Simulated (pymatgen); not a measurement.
# Li₂MnO₂F: X-ray and neutron lines compared

Li₂MnO₂F (space group P3̄m1, No. 164), with a = 2.990 Å and c = 14.416 Å (computed by DFT). The two patterns below are simulations from the same structure, for Mo Kα₁ radiation (0.7093 Å) and neutrons of 1.1545 Å (without magnetic scattering). The axis Q = 4π sin θ/λ doesn’t depend on the wavelength, so lines of the same planes stand at the same place.

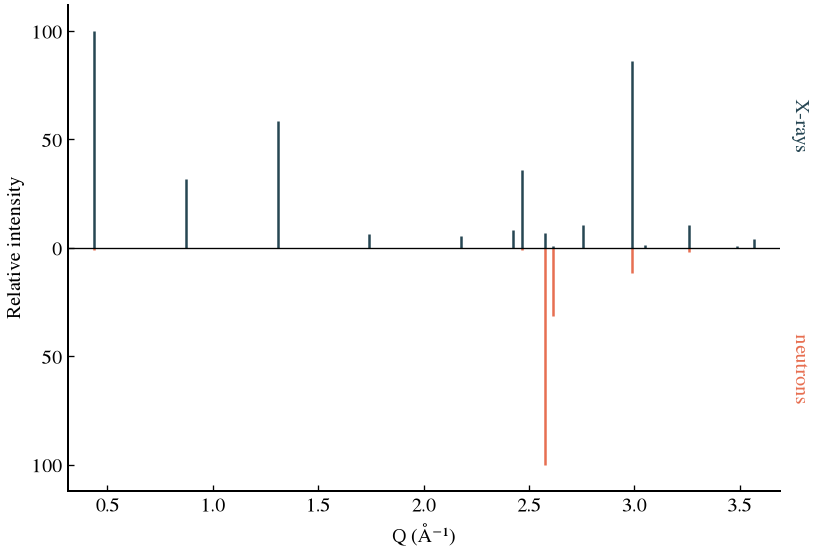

In the range that both cover, (001) (d = 14.416 Å) is the strongest line with X-rays and (012) (d = 2.437 Å) with neutrons. (012) goes from 7 % with X-rays to 100 % with neutrons. (001) goes from 100 % with X-rays to 1 % with neutrons. X-rays scatter from electrons, so Mn with 25 of them outweighs Li with 3, and the atoms' scattering falls off towards high Q. Neutrons scatter from nuclei, without such a fall-off, and with scattering lengths that have nothing to do with the number of electrons: −3.7 fm for Mn, 5.7 fm for F, 5.8 fm for O and −1.9 fm for Li. The negative sign of Mn and Li means a phase opposite to that of the other nuclei. The X-ray pattern was computed with B factors of 0.7 to 1.2 Å², the neutron pattern with the atoms at rest. Both patterns are scaled to their strongest line in the range shown; lines under about 0.5 % are missing. The structure is taken as given: this run doesn't tell whether it is the form that the compound takes at room conditions.

Run times and hardware (pymatgen, Li2MnO2F), all on 1 thread of Arm Neoverse V1, shared host:

| run | wall time |
| --- | --- |
| X-ray powder pattern | 1.4 s |
| neutron powder pattern | 1.4 s |
